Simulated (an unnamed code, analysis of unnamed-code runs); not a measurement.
## Charge state +1 of V_P in AlP (F-43m)

How does the lattice of AlP (F-43m) respond to V_P at charge +1, and which states lie at the filling edge? The model is a cell of 64 host atoms with 1 P taken out.

Program: the unnamed code. Level of theory: plane-wave PAW DFT, PBE; relaxation and single points of a defect supercell at fixed charge in a uniform background. Results are calculated unless marked as measured.

## (1) Starting point

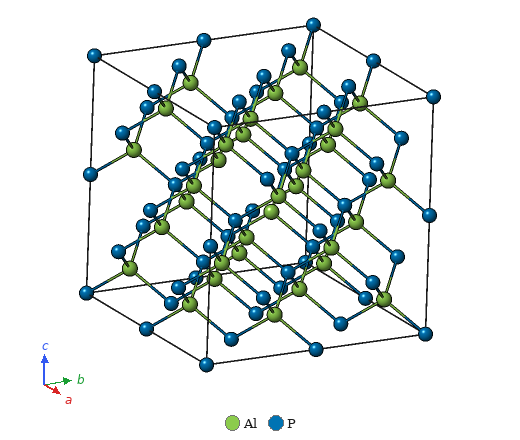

Start, viewed slightly off an axis; aluminium green, phosphorus blue. Bonds to atoms that aren't drawn are left out. Some periodic images of atoms are drawn too.

The cell holds 63 atoms: 32 Al and 31 P. Cell: a = 11.014 Å, b = 11.014 Å, c = 11.014 Å, α = 90.0°, β = 90.0°, γ = 90.0°. It derives from AlP (space group F-43m). Nearest the centre at fractional (0.375, 0.375, 0.375): Al11 at 2.38 Å, Al18 at 2.38 Å, Al56 at 2.38 Å, Al33 at 2.38 Å, P13 at 3.89 Å, P14 at 3.89 Å, P5 at 3.89 Å, P6 at 3.89 Å. The cell carries charge +1.

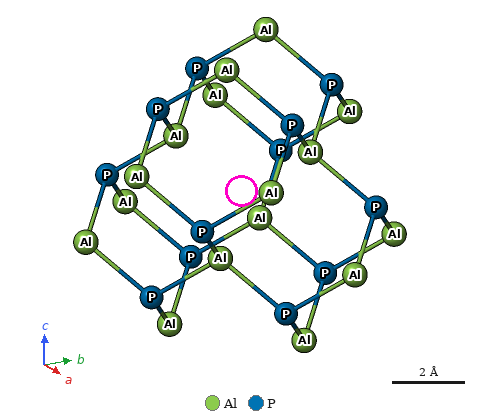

The atoms within 5 Å of the centre. A ring marks the centre wherever it is empty.

Structure file:

```xyz
63
Lattice="11.0145 0.0000 0.0000 0.0000 0.0000 -11.0145 0.0000 11.0145 0.0000" Properties=species:S:1:pos:R:3 pbc="T T T"
Al    0.0000    0.0000    0.0000
Al    0.0000    2.7536   -2.7536
Al    2.7536    2.7536    0.0000
Al    2.7536    0.0000   -2.7536
P     1.3768    4.1304   -1.3768
P     1.3768    1.3768   -4.1304
P     4.1304    1.3768   -1.3768
Al    0.0000    5.5072    0.0000
Al    0.0000    8.2608   -2.7536
Al    2.7536    8.2608    0.0000
Al    2.7536    5.5072   -2.7536
P     1.3768    9.6376   -1.3768
P     1.3768    6.8840   -4.1304
P     4.1304    6.8840   -1.3768
P     4.1304    9.6376   -4.1304
Al    0.0000    0.0000   -5.5072
Al    0.0000    2.7536   -8.2608
Al    2.7536    2.7536   -5.5072
Al    2.7536    0.0000   -8.2608
P     1.3768    4.1304   -6.8840
P     1.3768    1.3768   -9.6376
P     4.1304    1.3768   -6.8840
P     4.1304    4.1304   -9.6376
Al    0.0000    5.5072   -5.5072
Al    0.0000    8.2608   -8.2608
Al    2.7536    8.2608   -5.5072
Al    2.7536    5.5072   -8.2608
P     1.3768    9.6376   -6.8840
P     1.3768    6.8840   -9.6376
P     4.1304    6.8840   -6.8840
P     4.1304    9.6376   -9.6376
Al    5.5072    0.0000    0.0000
Al    5.5072    2.7536   -2.7536
Al    8.2608    2.7536    0.0000
Al    8.2608    0.0000   -2.7536
P     6.8840    4.1304   -1.3768
P     6.8840    1.3768   -4.1304
P     9.6376    1.3768   -1.3768
P     9.6376    4.1304   -4.1304
Al    5.5072    5.5072    0.0000
Al    5.5072    8.2608   -2.7536
Al    8.2608    8.2608    0.0000
Al    8.2608    5.5072   -2.7536
P     6.8840    9.6376   -1.3768
P     6.8840    6.8840   -4.1304
P     9.6376    6.8840   -1.3768
P     9.6376    9.6376   -4.1304
Al    5.5072    0.0000   -5.5072
Al    5.5072    2.7536   -8.2608
Al    8.2608    2.7536   -5.5072
Al    8.2608    0.0000   -8.2608
P     6.8840    4.1304   -6.8840
P     6.8840    1.3768   -9.6376
P     9.6376    1.3768   -6.8840
P     9.6376    4.1304   -9.6376
Al    5.5072    5.5072   -5.5072
Al    5.5072    8.2608   -8.2608
Al    8.2608    8.2608   -5.5072
Al    8.2608    5.5072   -8.2608
P     6.8840    9.6376   -6.8840
P     6.8840    6.8840   -9.6376
P     9.6376    6.8840   -6.8840
P     9.6376    9.6376   -9.6376
```

Screening for the image-charge correction: ε∞ = 8.12, ε0 = 10.38, from a response run on this crystal (DFPT, PBE) at that run's own cell.

The cell's shortest repeat is 11.0 Å.

## (2) Relaxation, PBE

Random displacements of about 0.05 Å break the site symmetry at the start, so that the relaxation can reach a distorted minimum if there is one. Forces are taken at the zone centre alone. The cell holds 1 electron fewer than the neutral one, with a uniform background that keeps it neutral on the whole.

File qp1.relax_smeared/input.yaml:

```yaml
crystal:
  lattice:
    - [5.50722538, 0.0, 0.0]
    - [0.0, 0.0, -5.50722538]
    - [0.0, 5.50722538, 0.0]
  atoms:
    - { symbol: Al, position: [0.0, 0.0, 0.0] }
    - { symbol: Al, position: [0.0, 0.5, 0.5] }
    - { symbol: Al, position: [0.5, 0.0, 0.5] }
    - { symbol: Al, position: [0.5, 0.5, 0.0] }
    - { symbol: P, position: [0.25, 0.25, 0.75] }
    - { symbol: P, position: [0.25, 0.75, 0.25] }
    - { symbol: P, position: [0.75, 0.25, 0.25] }
    - { symbol: P, position: [0.75, 0.75, 0.75] }
  supercell: [2, 2, 2]
  defects: [{ vacancy: 7 }]
total_charge: 1
basis:
  ecutwfc: 420
  xc_grid: 2
hamiltonian:
  xc: pbe
kpoints:
  mp_grid: { grid: [1, 1, 1] }
scf:
  occupations: { method: fermi_dirac, width: 0.01 }
  max_iter: 80
output:
  forces: true
  charged_corrections: { epsilon: 8.12, static_epsilon: 10.38 }
relax:
  f_tol: 0.01
  max_steps: 80
  random_displacement: { amplitude: 0.05, seed: 7 }
checkpoint:
  write: "../qp1.relax_smeared.run"
  compress: false
  write_wavefunctions: true
  write_every: 100000
```

Command:

```bash
dft run input.yaml --threads 4 --pin off --max-ram 7536MiB --backend cpu --events-out ev --progress --plain --runs-dir out
```

Numbers of over 12 decimals in the logs are rounded to 6 here.

The program printed:

```text
[... repeated set-up lines and file paths are left out, and long positions are rounded to six places ...]
Engine: dft, x86_64-unknown-linux-gnu
Pseudopotentials: kind: paw
Pseudopotential: Al, paw, valence charge 3, recommended cutoff 420 eV (normal), Al.paw
Pseudopotential: P, paw, valence charge 5, recommended cutoff 420 eV (normal), P.paw
Functional definition: PBE
  parameter kappa = 0.804
  parameter beta = 0.066725
  exchange = pbe_x(kappa = kappa, mu = beta*pi^2/3)
  correlation = pbe_c(beta = beta)
Crystal: 63 atoms, lattice volume = 1336.253 Å³
Basis set: ecut = 420 eV, 26001 PW (Γ), exchange–correlation on 150×150×150 points (8 copies of the dense FFT grid, shifted against one another)
Bands: 188, of which v1, the nominal top of the filled ones, is band 125 counted from 1 (124 counted from 0)
Symmetry: 1 space group operations
k-points: 1
Non-local potential: Al, projectors of the file, l = 0: 2, l = 1: 2, l = 2: 1
Non-local potential: P, projectors of the file, l = 0: 2, l = 1: 2, l = 2: 2
PAW form: soft (Blöchl's): semilocal exchange-correlation on the pseudo side does not see the compensation charge
PAW one-centre angular grid: Al, 110 points (default); XC on 64 Gauss nodes
PAW one-centre angular grid: P, 110 points (default); XC on 64 Gauss nodes
Initial density: superposition of atomic densities (neutral atoms scaled as one to the charged cell's electrons: chi_scale 0, normalization atom), corrected by the library's trained network
Initial wavefunctions: pseudopotential atomic-orbital guess
Functional: x = pbe(κ = 0.804, μ = 0.219515), c = pbe(β = 0.066725)
SCF iter   1: F=—  HF=-40665.167483 eV  |F-HF|=—  |Δ(HF+E_count)|=         —  Δρ=2.51e-3  dr2=6.38e-1  ethr=1.77e-3  ⟨swp⟩=8.0  Hψ=1031  notcnv=0  defer=39
preconditioner: auto → Resta (q_TF=auto, 2.063 Å⁻¹)  ε∞=4.7  [insulator: Δε(μ)=1.670 eV  Ē_g=8.324 eV  σ=0.010 eV  W_gap=1.00  n_scr=202 (ndim 8)  ℏωp=16.1 eV  f_vac=0.000  D(μ)=0.00/eV (n_scr^D=0)  ε∞_Penn≈4.7]
SCF iter   2: F=—  HF=-40665.045965 eV  |F-HF|=—  |Δ(HF+E_count)|=   1.22e-1  Δρ=1.27e-3  dr2=1.03e-1  ethr=2.55e-4  ⟨swp⟩=3.0  Hψ=233  notcnv=0  defer=57
SCF iter   3: F=—  HF=-40665.020753 eV  |F-HF|=—  |Δ(HF+E_count)|=   2.52e-2  Δρ=4.66e-4  dr2=7.90e-3  ethr=4.13e-5  ⟨swp⟩=4.0  Hψ=228  notcnv=0  defer=57
SCF iter   4: F=—  HF=-40665.018679 eV  |F-HF|=—  |Δ(HF+E_count)|=   2.07e-3  Δρ=1.19e-4  dr2=6.34e-4  ethr=3.16e-6  ⟨swp⟩=3.0  Hψ=241  notcnv=0  defer=57
SCF iter   5: F=—  HF=-40665.018054 eV  |F-HF|=—  |Δ(HF+E_count)|=   6.25e-4  Δρ=3.87e-5  dr2=3.18e-5  ethr=2.53e-7  ⟨swp⟩=2.0  Hψ=286  notcnv=0  defer=57
SCF iter   6: F=—  HF=-40665.018068 eV  |F-HF|=—  |Δ(HF+E_count)|=   1.34e-5  Δρ=1.06e-5  dr2=3.57e-6  ethr=1.27e-8  ⟨swp⟩=3.0  Hψ=234  notcnv=0  defer=57
SCF iter   7: F=-40665.018068 eV  HF=-40665.018068 eV  |F-HF|=9.41e-8  |Δ(HF+E_count)|=   6.65e-7  Δρ=2.76e-6  dr2=2.81e-7  ethr=1.00e-9  ⟨swp⟩=4.0  Hψ=511  notcnv=0
SCF 1 converged in 7 iterations: F = -40665.018068 eV  dr2 = 2.81e-7
  greatest PAW one-centre occupation: 0.781 electrons in one spin orbital (limit 2), on the P atom at site 54 (counted from 0), in its partial waves of l = 0
relax step   1: F+E_penalty+E_count = -40665.01806812 eV  Δ(F+E_penalty+E_count) = +0.000e0 eV  max|allowed force component| = 9.874e-1 eV/Å  Δτ_max = 0.0000 Å  (7 SCF iters, dr2 threshold 2.50e-6 eV, accepted)
[... the SCF cycles and remarks between the steps are left out from here to the last step ...]
relax step   2: F+E_penalty+E_count = -40665.85034835 eV  Δ(F+E_penalty+E_count) = -8.323e-1 eV  max|allowed force component| = 3.001e-1 eV/Å  Δτ_max = 0.0876 Å  (5 SCF iters, dr2 threshold 6.09e-5 eV, accepted)
relax step   3: F+E_penalty+E_count = -40665.93313366 eV  Δ(F+E_penalty+E_count) = -8.279e-2 eV  max|allowed force component| = 4.060e-2 eV/Å  Δτ_max = 0.0424 Å  (5 SCF iters, dr2 threshold 5.63e-6 eV, accepted)
relax step   4: F+E_penalty+E_count = -40665.93392701 eV  Δ(F+E_penalty+E_count) = -7.934e-4 eV  max|allowed force component| = 1.919e-2 eV/Å  Δτ_max = 0.0352 Å  (6 SCF iters, dr2 threshold 1.03e-7 eV, accepted)
SCF iter   1: F=—  HF=-40665.935058 eV  |F-HF|=—  |Δ(HF+E_count)|=         —  Δρ=1.33e-4  dr2=3.19e-4  ethr=1.39e-6  ⟨swp⟩=6.0  Hψ=535  notcnv=0  defer=57
SCF iter   2: F=—  HF=-40665.935001 eV  |F-HF|=—  |Δ(HF+E_count)|=   5.74e-5  Δρ=7.29e-5  dr2=8.05e-5  ethr=1.28e-7  ⟨swp⟩=2.0  Hψ=280  notcnv=0  defer=57
SCF iter   3: F=—  HF=-40665.934443 eV  |F-HF|=—  |Δ(HF+E_count)|=   5.58e-4  Δρ=1.35e-5  dr2=3.59e-6  ethr=3.22e-8  ⟨swp⟩=3.0  Hψ=241  notcnv=0  defer=57
SCF iter   4: F=—  HF=-40665.934443 eV  |F-HF|=—  |Δ(HF+E_count)|=   4.27e-7  Δρ=3.12e-6  dr2=3.66e-7  ethr=1.44e-9  ⟨swp⟩=3.0  Hψ=226  notcnv=0  defer=57
SCF iter   5: F=-40665.934443 eV  HF=-40665.934443 eV  |F-HF|=3.48e-9  |Δ(HF+E_count)|=   1.63e-8  Δρ=1.05e-6  dr2=3.10e-8  ethr=4.00e-11  ⟨swp⟩=5.0  Hψ=567  notcnv=0
SCF 5 converged in 5 iterations: F = -40665.934443 eV  dr2 = 3.10e-8
relax step   5: F+E_penalty+E_count = -40665.93444346 eV  Δ(F+E_penalty+E_count) = -5.164e-4 eV  max|allowed force component| = 1.904e-3 eV/Å  Δτ_max = 0.0117 Å  (5 SCF iters, accepted)
NSCF: frozen V_eff on 1 k-points
the band table was solved once a step of the walk had ended and its energy, with any forces and stress, was formed, with the checks that follow a solve (1175 applications of the Hamiltonian). They found nothing against the state; [...]
SCF converged after 5 iterations
Free energy (F): -40665.934443 eV
Harris-Foulkes:  -40665.934443 eV  (|F-HF|=3.48e-9)
Internal energy: -40665.934443 eV  (E = F + TS)
E sigma→0 (E₀):  -40665.934443 eV
Fermi energy:    5.481166 eV
--- Per-component energies (eV) ---
  E_band       = 82.934294
  E_kinetic    = 2898.699901
  E_local      = -2794.489925  (includes V_loc(G=0)·N_el)
  E_nonlocal   = 1382.694338
  E_hartree    = 871.427289
  E_xc         = -3167.036388
  E_vxc        = -2794.241162  (∫ρ·V_xc dr)
  E_paw        = -32607.661206  (= ΣΔE_a)
  E_vpaw       = -352.582730  (= ΣTr[D̂ρ^β])
  E_aug_tail   = 0.000027  (compensation charges beyond the density's cutoff)
  E_ewald      = -7249.568481
  E_smearing   = -0.000000  (= −TS)
  E_closure    = -0.000000  (closes the sum)
  E_deformation_potential = 11.618491  (in the stress; not in F)
  Σ components = -40665.934443   (vs F -40665.934443, Δ=0.00e0)
--- Forces (eV/Å), atoms counted from 1 ---
  atom   1  Al     0.00029899     0.00027854    -0.00027561
  atom   2  Al     0.00006520    -0.00035245     0.00028647
  [... 2 atoms left out ...]
  atom   5  P     -0.00026628     0.00019319     0.00014872
  atom   6  P     -0.00020577    -0.00024355    -0.00017471
  [... 4 atoms left out ...]
  atom  11  Al    -0.00137240     0.00105496     0.00155772
  [... 1 atom left out ...]
  atom  13  P     -0.00012544     0.00013858    -0.00004687
  atom  14  P     -0.00015938     0.00028422     0.00013867
  [... 3 atoms left out ...]
  atom  18  Al    -0.00160501    -0.00150152    -0.00094681
  [... 3 atoms left out ...]
  atom  22  P     -0.00011337    -0.00011488    -0.00031041
  [... 7 atoms left out ...]
  atom  30  P      0.00017318     0.00028662    -0.00033528
  [... 2 atoms left out ...]
  atom  33  Al     0.00094507    -0.00095691     0.00081736
  [... 22 atoms left out ...]
  atom  56  Al     0.00190391     0.00148908    -0.00152826
  [... 7 atoms left out ...]
  max |Σ_I F_I| component: 1.02e-6 eV/Å
--- Charged-cell corrections in eV (Makov–Payne, q = +1.000 e, ε = 10.380) ---
  F (periodic)     = -40665.934443  (uncorrected; the corrections below are reported, never added to it)
  E_corr1          = +0.178676  (monopole, q²α_M/2εL)
  F Makov-Payne    = -40665.755767  (F + E_corr1; no measured alignment; for a localised charge, not one spread in a band: unchecked)
  no potential alignment in this run, which stands beside a crystal: run the host's input off dft write-host-input, and read the two finished runs by dft place-levels (neither reads a slab, a wire or a sheet, whose cell leaves a vacuum)
--- Band table (eV) ---
  k-point 0: bands = ["-6.6212", "-5.8105", "-5.8103", "-5.8103", [... 180 left out ...] "10.6139", "10.6140", "10.6959", "10.6959"]
--- Relaxed structure (5 steps of the walk, 5 accepted, 0 SCFs on fresh bases) ---
  F+E_penalty+E_count = -40665.93444346 eV   max|allowed force component| = 1.904e-3 eV/Å
  atoms:
    - { symbol: Al, position: [0.000236, -3.857242579597588e-5, -0.000715] }
    - { symbol: Al, position: [-0.000390, 0.250218, 0.249548] }
    [... 2 atoms left out ...]
    - { symbol: P, position: [0.127084, 0.126809, 0.373466] }
    - { symbol: P, position: [0.127087, 0.374138, 0.126144] }
    [... 4 atoms left out ...]
    - { symbol: Al, position: [0.250718, 0.250456, 0.499125] }
    [... 1 atom left out ...]
    - { symbol: P, position: [0.127069, 0.376100, 0.622758] }
    - { symbol: P, position: [0.376371, 0.126806, 0.622752] }
    [... 3 atoms left out ...]
    - { symbol: Al, position: [0.250724, 0.499800, 0.249788] }
    [... 3 atoms left out ...]
    - { symbol: P, position: [0.376371, 0.623426, 0.126131] }
    [... 7 atoms left out ...]
    - { symbol: P, position: [0.374398, 0.623417, 0.622745] }
    [... 2 atoms left out ...]
    - { symbol: Al, position: [0.500118, 0.250384, 0.249715] }
    [... 22 atoms left out ...]
    - { symbol: Al, position: [0.499991, 0.499740, 0.499068] }
    [... 7 atoms left out ...]
```

The job ended after 31 s (4 threads of Intel Xeon Platinum 8488C (Sapphire Rapids), shared host; peak memory 1.1 GiB).

Relaxation path:

```csv
step,energy less that of the first step (eV),largest force component (eV/Å)
1,0.0000,0.9874
2,-0.8323,0.3001
3,-0.9151,0.0406
4,-0.9159,0.0192
5,-0.9164,0.0019
```

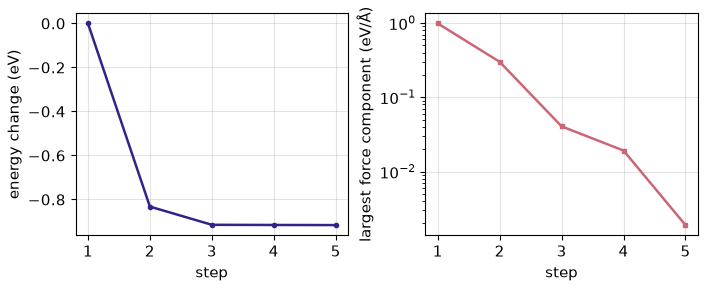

Energy and largest force along the relaxation.

The atoms that moved most (Å, from the sites as typed, ahead of the random displacement, the mean shift of all atoms taken out):

```csv
atom,dx,dy,dz,length
P52,-0.019,-0.011,0.019,0.029
P45,-0.019,-0.019,0.011,0.029
P6,0.019,0.019,0.011,0.029
P30,-0.011,-0.019,0.019,0.029
P5,0.019,-0.011,-0.019,0.029
P14,0.011,-0.019,-0.019,0.028
P22,0.011,0.019,0.019,0.028
P13,0.019,-0.019,-0.011,0.028
```

The largest force component ends at 0.0019 eV/Å, within the tolerance of 0.01 eV/Å. The energy fell by 0.92 eV, counted from the randomly displaced start.

The atoms nearest to the centre after the run:

```csv
atom,distance (Å)
Al11,2.372
Al56,2.377
Al18,2.380
Al33,2.385
P13,3.861
P14,3.863
P5,3.864
P30,3.864
P20,3.866
P45,3.866
P6,3.869
P36,3.870
P52,3.872
P7,3.872
P22,3.873
P37,3.875
```

[end of part 1 of 2]

[Logs are printed without paths, hosts, clocks, repeated set-up lines and the standing remarks that a program may print on its own settings, such as how far it seeks lower states.]

[Hosts, paths, dates, database ids (printed as entryN), source tags and the programs' standing remarks are cut or masked in the printed files.]

[A defect's name tells the site on which it was built; relaxed atoms can leave that site.]

[For some hosts the program warned that the k-mesh of the response run may be too coarse for force constants and the static dielectric constant; such warnings are not shown here.]
